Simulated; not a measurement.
**TiAl: a line through a two-coordinate scan**

Aim: follow the energy of TiAl (P4/mmm, No. 123; 2 atoms in the cell) along one coordinate, lattice constant a (and b), with the other held at lattice constant c = 3.751 Å.

Program: an electronic-structure code. Level of theory: DFT PBE, scalar-relativistic, plane waves, PAW. These are calculated values, not measurements.

20 further runs of the same task are left out: 1 for a known fault of the program, 19 set aside as unsound or not needed.

### Step 1. The starting structure

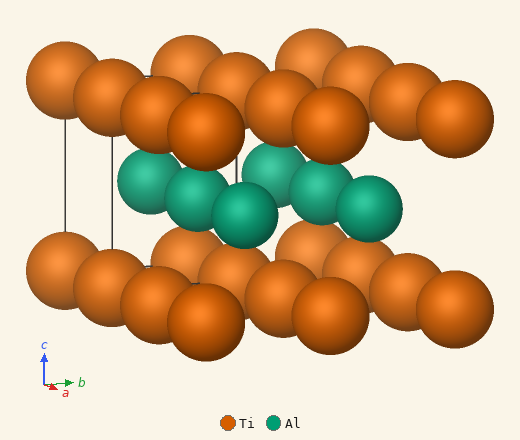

The starting structure, seen slightly off an axis (titanium orange, aluminium teal). 3×2×1 cells are drawn. Atoms on the faces are drawn again on the opposite ones.

Coordinates:

```
CELL_PARAMETERS angstrom
2.82179 0.00000 0.00000
0.00000 2.82179 0.00000
0.00000 0.00000 4.07666
ATOMIC_POSITIONS crystal
Ti 0.00000 0.00000 0.00000
Al 0.50000 0.50000 0.50000
```

This cell was relaxed beforehand with the same method: volume 16.23 Å³/atom, gap on the mesh none (metal).

### Step 2. Plan of the line

The energy is mapped over the lattice constants a and c of the conventional cell.

The axes are (1) lattice constant a (and b): 7 values from 2.681 to 2.963 Å; (2) lattice constant c: 7 values from 3.587 to 4.566 Å.

Nothing else is relaxed (symmetry fixes all fractional coordinates). Energies count from the relaxed crystal. Points are written as (first, second).

### Step 3. The run at (2.681 Å, 3.751 Å)

Input file input.yaml:

```yaml
crystal:
  lattice:
    - [2.6807, 0.0, 0.0]
    - [0.0, 2.6807, 0.0]
    - [0.0, 0.0, 3.7505]
  atoms:
    - { symbol: Ti, position: [0.0, 0.0, 0.0] }
    - { symbol: Al, position: [0.5, 0.5, 0.5] }
basis:
  ecutwfc: 520.0
kpoints:
  mp_grid: { grid: [16, 16, 12] }
hamiltonian:
  xc: pbe
  pseudopotentials: { kind: paw, paw: { folder: soft_1 } }
scf:
  occupations: { method: gaussian, width: 0.15 }
output:
  forces: true
  stress: true
  eigenvalues: true
```

On the command line:

```bash
> dft run input.yaml --threads 1 --pin off --max-ram 2048MiB --backend cpu --events-out ev --progress --plain --runs-dir out
```

What it wrote, cut to the lines that bear on the results:

```text
Warning: RAYON_NUM_THREADS=1 ignored (pool sized by the plan → 1); use --threads N
[...]
Pseudopotentials: kind: paw
Pseudopotential: Ti, paw, valence charge 12, recommended cutoff 420 eV (normal), <dir>
Pseudopotential: Al, paw, valence charge 3, recommended cutoff 420 eV (normal), <dir>
Functional definition: PBE
[...]
Crystal: 2 atoms, lattice volume = 26.952 Å³
Basis set: ecut = 520 eV, 697 PW (Γ), exchange–correlation on 40×40×60 points (8 copies of the dense FFT grid, shifted against one another)
Bands: 12, of which v1, the nominal top of the filled ones, is band 8 counted from 1 (7 counted from 0)
Symmetry: 16 space group operations
Space group: P4/mmm (ITA 123), of the structure as read, at distance tolerance 3.0e-5 Å
k-points: 315 of 3072
[...]
SCF iter   1: F=—  HF=-3037.781138 eV  |F-HF|=—  |Δ(HF+E_count)|=         —  Δρ=4.48e-2  dr2=5.05e-1  ethr=3.10e-3  ⟨swp⟩=4.9  Hψ=18790  notcnv=0
[...]
SCF iter   7: F=-3037.544649 eV  HF=-3037.544649 eV  |F-HF|=1.71e-9  |Δ(HF+E_count)|=   6.70e-8  Δρ=4.59e-6  dr2=4.70e-9  ethr=6.67e-10  ⟨swp⟩=5.5  Hψ=16347  notcnv=0
[...]
SCF converged after 7 iterations
Free energy (F): -3037.544649 eV
[...]
E sigma→0 (E₀):  -3037.535687 eV
Entropy (-TS):   -0.017923 eV (-8.962 meV/atom)
Fermi energy:    13.545132 eV
[...]
--- Forces (eV/Å), atoms counted from 1 ---
  atom   1  Ti    -0.00000000     0.00000000     0.00000000
  atom   2  Al     0.00000000     0.00000000     0.00000000
[...]
--- Stress (GPa, compression-positive) ---
       29.472123       0.000000       0.000000
        0.000000      29.472123       0.000000
        0.000000       0.000000      31.219608
  P = ⅓ Tr σ = 30.0546 GPa (300.546 kbar)
--- Band table (eV; the first three rows and the last of 315) ---
  k-point 0: bands = ["-42.6403", "-19.0860", "-18.4989", "-18.4989", "3.6903", "11.3256", "12.3882", "13.8348", "16.1361", "16.1361", "17.5492", "21.5716"]
[...]
```

Run time: 7 s. Hardware: 1 thread of Arm Neoverse V1, shared host; peak memory 0.39 GiB.

On the map this point reads 225 meV/atom.

### Step 4. Grid point (2.728 Å, 3.751 Å)

input.yaml: that of step 3 with these lines changed.

```diff
@@ -2,4 +2,4 @@
   lattice:
-    - [2.6807, 0.0, 0.0]
-    - [0.0, 2.6807, 0.0]
+    - [2.7277, 0.0, 0.0]
+    - [0.0, 2.7277, 0.0]
     - [0.0, 0.0, 3.7505]
@@ -21 +21,5 @@
   eigenvalues: true
+  write_density: true
+  write_potential: true
+  elf: true
+  volumetric_format: npy
```

On the command line:

```bash
> dft run input.yaml --threads 1 --pin off --max-ram 2048MiB --backend cpu --events-out ev --progress --plain --runs-dir out
```

What it wrote, cut to the lines that bear on the results:

```text
Warning: RAYON_NUM_THREADS=1 ignored (pool sized by the plan → 1); use --threads N
[...]
[... 4 set-up lines as earlier in the session ...]
[...]
Crystal: 2 atoms, lattice volume = 27.905 Å³
Basis set: ecut = 520 eV, 749 PW (Γ), exchange–correlation on 48×48×60 points (8 copies of the dense FFT grid, shifted against one another)
Bands: 12, of which v1, the nominal top of the filled ones, is band 8 counted from 1 (7 counted from 0)
[... 2 set-up lines as earlier in the session ...]
k-points: 315 of 3072
[...]
SCF iter   1: F=—  HF=-3037.923274 eV  |F-HF|=—  |Δ(HF+E_count)|=         —  Δρ=4.44e-2  dr2=5.09e-1  ethr=3.10e-3  ⟨swp⟩=5.0  Hψ=18730  notcnv=0
[...]
SCF iter   7: F=-3037.696471 eV  HF=-3037.696471 eV  |F-HF|=4.28e-9  |Δ(HF+E_count)|=   1.57e-7  Δρ=6.10e-6  dr2=9.78e-9  ethr=6.67e-10  ⟨swp⟩=8.4  Hψ=22270  notcnv=0
[...]
SCF converged after 7 iterations
Free energy (F): -3037.696471 eV
[...]
E sigma→0 (E₀):  -3037.687353 eV
Entropy (-TS):   -0.018236 eV (-9.118 meV/atom)
Fermi energy:    13.038065 eV
[...]
--- Forces (eV/Å), atoms counted from 1 ---
  atom   1  Ti    -0.00000000    -0.00000000     0.00000000
  atom   2  Al     0.00000000     0.00000000     0.00000000
[...]
--- Stress (GPa, compression-positive) ---
       21.747148       0.000000       0.000000
        0.000000      21.747148       0.000000
        0.000000       0.000000      24.928215
  P = ⅓ Tr σ = 22.8075 GPa (228.075 kbar)
--- Band table (eV; the first three rows and the last of 315) ---
  k-point 0: bands = ["-43.2311", "-19.6655", "-19.1417", "-19.1417", "3.3437", "10.9305", "11.9317", "13.4481", "15.4879", "15.4879", "16.8051", "20.9560"]
[...]
```

Run time: 9.9 s. Hardware: 1 thread of Arm Neoverse V1, shared host; peak memory 0.39 GiB.

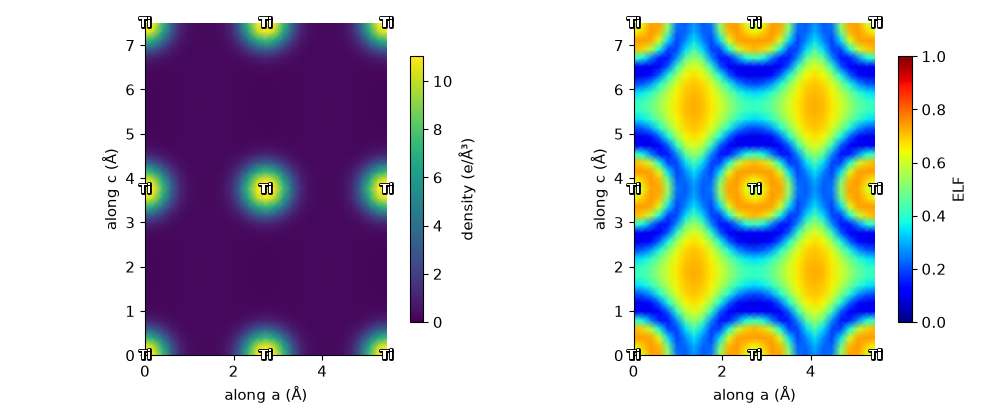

Density (left) and ELF (right) in a lattice plane of the grid's cell (edges 2.73 and 3.75 Å, at 0.000 of the third edge), which holds Ti. Only atoms in the plane are labelled; the density scale stops at 11.03 e/Å³. Both are smooth fields of the valence electrons: close to the nuclei they are not physical.

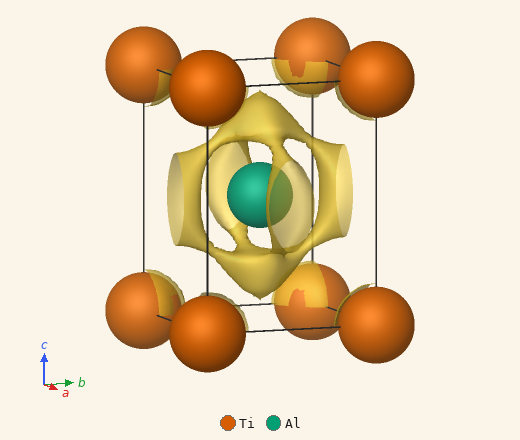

Surface of ELF = 0.67, drawn in one cell.

The highest ELF values outside the cores: 0.78 beside Al, off the lines to its neighbours, 1.3 Å from Al; 0.73 on the Al–Al line, 1.4 Å from Al.

On the map this point reads 149 meV/atom.

### Step 5. The run at (2.775 Å, 3.751 Å)

input.yaml: that of step 4 with these lines changed.

```diff
@@ -2,4 +2,4 @@
   lattice:
-    - [2.7277, 0.0, 0.0]
-    - [0.0, 2.7277, 0.0]
+    - [2.7748, 0.0, 0.0]
+    - [0.0, 2.7748, 0.0]
     - [0.0, 0.0, 3.7505]
@@ -21,5 +21 @@
   eigenvalues: true
-  write_density: true
-  write_potential: true
-  elf: true
-  volumetric_format: npy
```

On the command line:

```bash
> dft run input.yaml --threads 1 --pin off --max-ram 2048MiB --backend cpu --events-out ev --progress --plain --runs-dir out
```

What it wrote, cut to the lines that bear on the results:

```text
[...]
SCF converged after 7 iterations
Free energy (F): -3037.807361 eV
[...]
E sigma→0 (E₀):  -3037.797954 eV
Entropy (-TS):   -0.018815 eV (-9.407 meV/atom)
Fermi energy:    12.556249 eV
[...]
--- Forces (eV/Å), atoms counted from 1 ---
  atom   1  Ti    -0.00000000     0.00000000     0.00000000
  atom   2  Al     0.00000000     0.00000000     0.00000000
[...]
--- Stress (GPa, compression-positive) ---
       14.983889       0.000000       0.000000
        0.000000      14.983889       0.000000
        0.000000       0.000000      19.379771
  P = ⅓ Tr σ = 16.4492 GPa (164.492 kbar)
--- Band table (eV; the first three rows and the last of 315) ---
  k-point 0: bands = ["-43.7998", "-20.2218", "-19.7546", "-19.7546", "3.0143", "10.5577", "11.4929", "13.0839", "14.8724", "14.8724", "16.0972", "20.3595"]
[...]
```

It took 7.8 s on 1 thread of Arm Neoverse V1, shared host; peak memory 0.41 GiB.

Energy on the map's scale: 94 meV/atom.

### Step 6. Grid point (2.869 Å, 3.751 Å)

input.yaml: that of step 5 with these lines changed.

```diff
@@ -2,4 +2,4 @@
   lattice:
-    - [2.7748, 0.0, 0.0]
-    - [0.0, 2.7748, 0.0]
+    - [2.8688, 0.0, 0.0]
+    - [0.0, 2.8688, 0.0]
     - [0.0, 0.0, 3.7505]
@@ -21 +21,5 @@
   eigenvalues: true
+  write_density: true
+  write_potential: true
+  elf: true
+  volumetric_format: npy
```

On the command line:

```bash
> dft run input.yaml --threads 1 --pin off --max-ram 2048MiB --backend cpu --events-out ev --progress --plain --runs-dir out
```

What it wrote, cut to the lines that bear on the results:

```text
Warning: RAYON_NUM_THREADS=1 ignored (pool sized by the plan → 1); use --threads N
[...]
[... 4 set-up lines as earlier in the session ...]
[...]
Crystal: 2 atoms, lattice volume = 30.867 Å³
Basis set: ecut = 520 eV, 837 PW (Γ), exchange–correlation on 48×48×60 points (8 copies of the dense FFT grid, shifted against one another)
Bands: 12, of which v1, the nominal top of the filled ones, is band 8 counted from 1 (7 counted from 0)
[... 1 set-up line as earlier in the session ...]
Space group: P4/mmm (ITA 123), of the structure as read, at distance tolerance 3.1e-5 Å
k-points: 315 of 3072
[...]
SCF iter   1: F=—  HF=-3038.123107 eV  |F-HF|=—  |Δ(HF+E_count)|=         —  Δρ=4.27e-2  dr2=5.25e-1  ethr=3.10e-3  ⟨swp⟩=4.9  Hψ=18779  notcnv=0
[...]
SCF iter   7: F=-3037.921636 eV  HF=-3037.921636 eV  |F-HF|=5.96e-11  |Δ(HF+E_count)|=   1.32e-8  Δρ=1.60e-6  dr2=4.37e-10  ethr=2.75e-10  ⟨swp⟩=4.6  Hψ=18642  notcnv=0
[...]
SCF converged after 7 iterations
Free energy (F): -3037.921636 eV
[...]
E sigma→0 (E₀):  -3037.911549 eV
Entropy (-TS):   -0.020175 eV (-10.087 meV/atom)
Fermi energy:    11.660166 eV
[...]
--- Forces (eV/Å), atoms counted from 1 ---
  atom   1  Ti    -0.00000000     0.00000000     0.00000000
  atom   2  Al     0.00000000     0.00000000     0.00000000
[...]
--- Stress (GPa, compression-positive) ---
        3.988915       0.000000       0.000000
        0.000000       3.988915       0.000000
        0.000000       0.000000      10.289335
  P = ⅓ Tr σ = 6.0891 GPa (60.891 kbar)
--- Band table (eV; the first three rows and the last of 315) ---
  k-point 0: bands = ["-44.8711", "-21.2655", "-20.8956", "-20.8956", "2.4071", "9.8715", "10.6670", "12.4203", "13.7343", "13.7343", "14.7845", "19.2296"]
[...]
```

Run time: 12 s. Hardware: 1 thread of Arm Neoverse V1, shared host; peak memory 0.4 GiB.

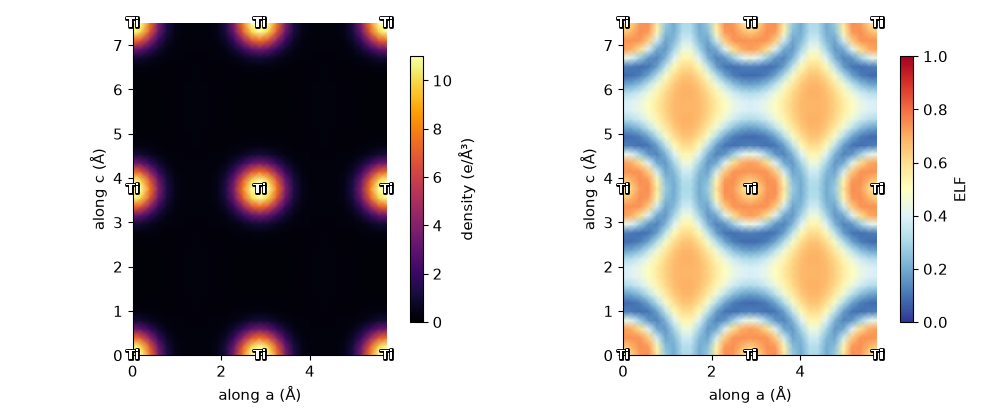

Density (left) and ELF (right) in a lattice plane of the grid's cell (edges 2.87 and 3.75 Å, at 0.000 of the third edge), which holds Ti. Only atoms in the plane are labelled; the density scale stops at 11.00 e/Å³. Both are smooth fields of the valence electrons: close to the nuclei they are not physical.

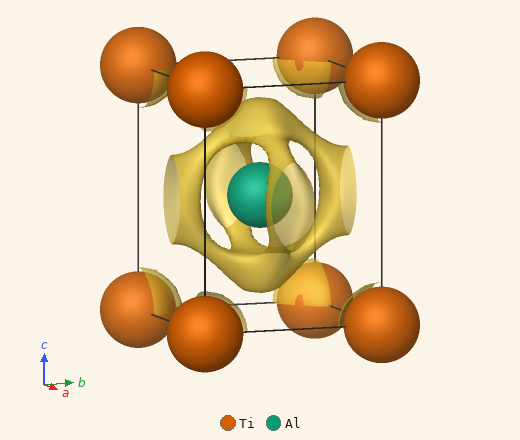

Surface of ELF = 0.66, drawn in one cell.

Outside the cores ELF peaks at 0.75 beside Al, off the lines to its neighbours, 1.3 Å from Al; 0.72 on the Al–Al line, 1.3 Å from Al.

That is 37 meV/atom from the zero.

### Step 7. The run at (2.916 Å, 3.751 Å)

input.yaml: that of step 6 with these lines changed.

```diff
@@ -2,4 +2,4 @@
   lattice:
-    - [2.8688, 0.0, 0.0]
-    - [0.0, 2.8688, 0.0]
+    - [2.9158, 0.0, 0.0]
+    - [0.0, 2.9158, 0.0]
     - [0.0, 0.0, 3.7505]
@@ -21,5 +21 @@
   eigenvalues: true
-  write_density: true
-  write_potential: true
-  elf: true
-  volumetric_format: npy
```

On the command line:

```bash
> dft run input.yaml --threads 1 --pin off --max-ram 2048MiB --backend cpu --events-out ev --progress --plain --runs-dir out
```

What it wrote, cut to the lines that bear on the results:

```text
[...]
SCF converged after 7 iterations
Free energy (F): -3037.932550 eV
[...]
E sigma→0 (E₀):  -3037.921823 eV
Entropy (-TS):   -0.021454 eV (-10.727 meV/atom)
Fermi energy:    11.240860 eV
[...]
--- Forces (eV/Å), atoms counted from 1 ---
  atom   1  Ti    -0.00000000     0.00000000     0.00000000
  atom   2  Al     0.00000000     0.00000000     0.00000000
[...]
--- Stress (GPa, compression-positive) ---
       -0.436187       0.000000       0.000000
        0.000000      -0.436187       0.000000
        0.000000       0.000000       6.596529
  P = ⅓ Tr σ = 1.9081 GPa (19.081 kbar)
--- Band table (eV; the first three rows and the last of 315) ---
  k-point 0: bands = ["-45.3764", "-21.7563", "-21.4284", "-21.4284", "2.1267", "9.5530", "10.2775", "12.1171", "13.2062", "13.2062", "14.1741", "18.4206"]
[...]
```

Wall time 8.9 s (1 thread of Arm Neoverse V1, shared host); peak memory 0.42 GiB.

That is 31 meV/atom from the zero.

### Step 8. The run at (2.963 Å, 3.751 Å)

input.yaml: that of step 7 with these lines changed.

```diff
@@ -2,4 +2,4 @@
   lattice:
-    - [2.9158, 0.0, 0.0]
-    - [0.0, 2.9158, 0.0]
+    - [2.9629, 0.0, 0.0]
+    - [0.0, 2.9629, 0.0]
     - [0.0, 0.0, 3.7505]
@@ -21 +21,5 @@
   eigenvalues: true
+  write_density: true
+  write_potential: true
+  elf: true
+  volumetric_format: npy
```

On the command line:

```bash
> dft run input.yaml --threads 1 --pin off --max-ram 2048MiB --backend cpu --events-out ev --progress --plain --runs-dir out
```

What it wrote, cut to the lines that bear on the results:

```text
Warning: RAYON_NUM_THREADS=1 ignored (pool sized by the plan → 1); use --threads N
[...]
[... 4 set-up lines as earlier in the session ...]
[...]
Crystal: 2 atoms, lattice volume = 32.925 Å³
Basis set: ecut = 520 eV, 877 PW (Γ), exchange–correlation on 48×48×60 points (8 copies of the dense FFT grid, shifted against one another)
Bands: 12, of which v1, the nominal top of the filled ones, is band 8 counted from 1 (7 counted from 0)
[... 1 set-up line as earlier in the session ...]
Space group: P4/mmm (ITA 123), of the structure as read, at distance tolerance 3.2e-5 Å
k-points: 315 of 3072
[...]
SCF iter   1: F=—  HF=-3038.103810 eV  |F-HF|=—  |Δ(HF+E_count)|=         —  Δρ=4.13e-2  dr2=5.35e-1  ethr=3.10e-3  ⟨swp⟩=4.8  Hψ=18772  notcnv=0
[...]
SCF iter   7: F=-3037.917064 eV  HF=-3037.917064 eV  |F-HF|=2.57e-10  |Δ(HF+E_count)|=   1.09e-9  Δρ=1.68e-6  dr2=5.44e-10  ethr=2.53e-10  ⟨swp⟩=4.1  Hψ=17539  notcnv=0
[...]
SCF converged after 7 iterations
Free energy (F): -3037.917064 eV
[...]
E sigma→0 (E₀):  -3037.905506 eV
Entropy (-TS):   -0.023116 eV (-11.558 meV/atom)
Fermi energy:    10.839367 eV
[...]
--- Forces (eV/Å), atoms counted from 1 ---
  atom   1  Ti    -0.00000000    -0.00000000     0.00000000
  atom   2  Al     0.00000000     0.00000000     0.00000000
[...]
--- Stress (GPa, compression-positive) ---
       -4.230534       0.000000       0.000000
        0.000000      -4.230534       0.000000
        0.000000       0.000000       3.301589
  P = ⅓ Tr σ = -1.7198 GPa (-17.198 kbar)
--- Band table (eV; the first three rows and the last of 315) ---
  k-point 0: bands = ["-45.8627", "-22.2282", "-21.9383", "-21.9383", "1.8596", "9.2483", "9.9026", "11.8302", "12.7025", "12.7025", "13.5915", "17.6317"]
[...]
```

Wall time 12 s (1 thread of Arm Neoverse V1, shared host); peak memory 0.41 GiB.

That is 39 meV/atom from the zero.

### Step 9. Results

| lattice constant a (and b) (Å) | step | energy (meV/atom) | slope (meV/atom per Å) | pressure (GPa) |
| --- | --- | --- | --- | --- |
| 2.681 | 3 | 225 | −1849 | 30.1 |
| 2.728 | 4 | 149 | −1389 | 22.8 |
| 2.775 | 5 | 94 | −973 | 16.4 |
| 2.822 | – | 57 | −602 | 10.9 |
| 2.869 | 6 | 37 | −268 | 6.1 |
| 2.916 | 7 | 31 | 30 | 1.9 |
| 2.963 | 8 | 39 | 293 | −1.7 |

Energies count from the relaxed crystal. Rows without a step come from runs not printed here or follow by symmetry. Slopes come from the forces (and the stress, where the cell changes), not from differences of energies.

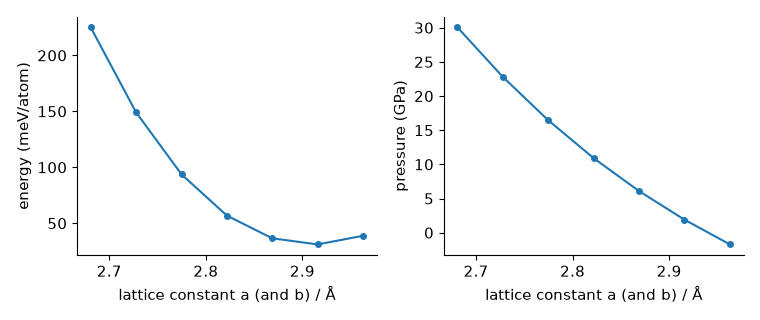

Energy and pressure along the line.

What this shows: Along the line the energy is lowest at 2.916 Å, 31 meV/atom from the zero. A fit to energies and slopes at the lowest point and its two neighbours puts the minimum at 2.9109 Å, with a curvature of about 6000 meV/atom per Å². The highest point computed, at 2.681 Å, lies 194 meV/atom above the lowest. This is one cut through a surface in two coordinates; the map's lowest point lies off it.
